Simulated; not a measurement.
# O_i in HfO₂ by PBEsol and r²SCAN

An O interstitial, placed in a void with 6 neighbours (O_i) in HfO₂ (P2₁/c), in a supercell of 96 atoms, run with PBEsol and with r²SCAN, both on r²SCAN geometries, the first with 1 × 1 × 1 k-points, the second with 2 × 2 × 2 k-points. Chemical potentials are those of the pure elements in each functional. For O this is the O-rich limit, where the defect costs the least; other conditions shift all charge states alike. Each panel has its own valence edge at zero. The table lists the levels that lie inside the gap in both.

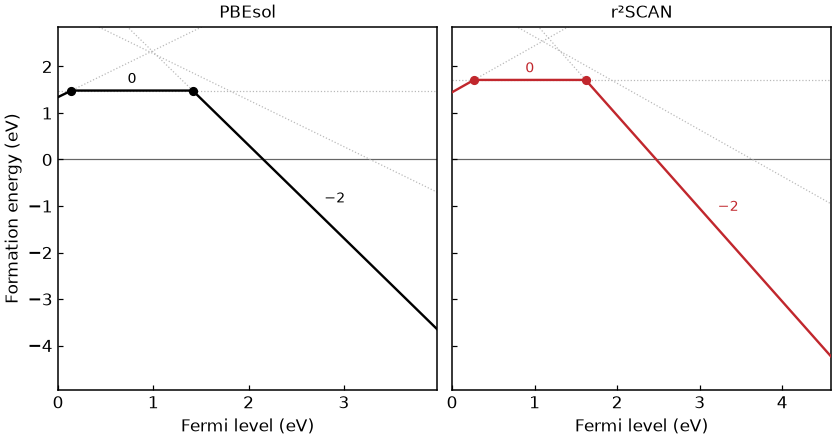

| level above the valence edge (eV) | PBEsol | r²SCAN |
| --- | --- | --- |
| ε(+1/0) | 0.14 | 0.27 |
| ε(0/−2) | 1.41 | 1.62 |
| gap | 3.98 | 4.60 |

The gap opens from 3.98 eV in PBEsol to 4.60 eV in r²SCAN. Through the gap the lowest state goes +1 → 0 → −2 in both. Of the levels inside both gaps, counted from each one's valence edge, ε(0/−2) moves the most, up by 0.21 eV. Under these conditions the neutral defect costs 1.48 eV in PBEsol and 1.71 eV in r²SCAN. The k-points differ too, so differences of a tenth of an eV needn't come from the functional. Charge states from +1 to −2 were run. Only this site was run; in some charge states another one may be lower. Levels within about 0.2 eV of a band edge can't be told from shallow ones in a cell of 96 atoms. Where a line runs below zero the crystal would take up the defect until the Fermi level has moved. Dotted lines continue the other charge states.

Values given without a source come from calculations.

Measured cost of this study's runs, whether or not they are used above, on shared hosts:

| run | level | formula | atoms | charge | k-mesh | cutoff | hardware | runs | wall time |
| --- | --- | --- | --- | --- | --- | --- | --- | --- | --- |
| relaxation of atoms | r2SCAN | Hf32O65 | 97 | -2 to 0 | 1×1×1 | 500 eV | 1 × NVIDIA H100 80GB HBM3 with 5 threads of AMD EPYC 7R13 (Zen 3) | 2 | 21 to 44 s each |
| relaxation of atoms | r2SCAN, spin-polarised | Hf32O65 | 97 | -2 to +1 | 1×1×1 | 500 eV | 1 × NVIDIA H100 80GB HBM3 with 5 threads of AMD EPYC 7R13 (Zen 3) | 4 | 34 to 85 s each |
| relaxation of atoms | r2SCAN | HfO2 | 24 | 0 | 1×2×2 | 500 eV | 5 threads of AMD EPYC 7R13 (Zen 3) | 1 | 16 s |
| SCF and bands | r2SCAN | HfO2 | 12 | 0 | 6×6×6 | 500 eV | 5 threads of AMD EPYC 7R13 (Zen 3) | 2 | 56 to 59 s each |
| SCF, from a saved state | r2SCAN | Hf32O65 | 97 | -2 to 0 | 2×2×2 | 500 eV | 1 × NVIDIA H100 80GB HBM3 with 5 threads of AMD EPYC 7R13 (Zen 3) | 6 | 6.8 to 18 s each |
| SCF and fields at the nuclei, from a saved state | r2SCAN, spin-polarised | Hf32O65 | 97 | -2 to +1 | 2×2×2 | 500 eV | 1 × NVIDIA H100 80GB HBM3 with 5 threads of AMD EPYC 7R13 (Zen 3) | 4 | 45 to 53 s each |
| SCF | r2SCAN | HfO2 | 24 | 0 | 2×4×4 | 500 eV | 5 threads of AMD EPYC 7R13 (Zen 3) | 1 | 15 s |
| place-levels (post-processing) | r2SCAN | Hf32O65 | 97 | 0 | – | – | 5 threads of AMD EPYC 7R13 (Zen 3) | 1 | 0.87 s |
| SCF | PBEsol | Hf32O65 | 97 | -2 to 0 | 1×1×1 | 420 eV | 1 × NVIDIA H100 80GB HBM3 with 5 threads of AMD EPYC 7R13 (Zen 3) | 2 | 8.1 to 11 s each |
| SCF and fields at the nuclei | PBEsol, spin-polarised | Hf32O65 | 97 | -2 to +1 | 1×1×1 | 420 eV | 1 × NVIDIA H100 80GB HBM3 with 5 threads of AMD EPYC 7R13 (Zen 3) | 4 | 23 to 24 s each |
| SCF and bands | PBEsol | HfO2 | 12 | 0 | 2×2×2 | 420 eV | 5 threads of AMD EPYC 7R13 (Zen 3) | 1 | 32 s |
| place-levels (post-processing) | PBEsol | Hf32O65 | 97 | 0 | – | – | 5 threads of AMD EPYC 7R13 (Zen 3) | 1 | 0.35 s |

Each time is that of one step. Some steps read the files of earlier runs, which need not all be listed here.
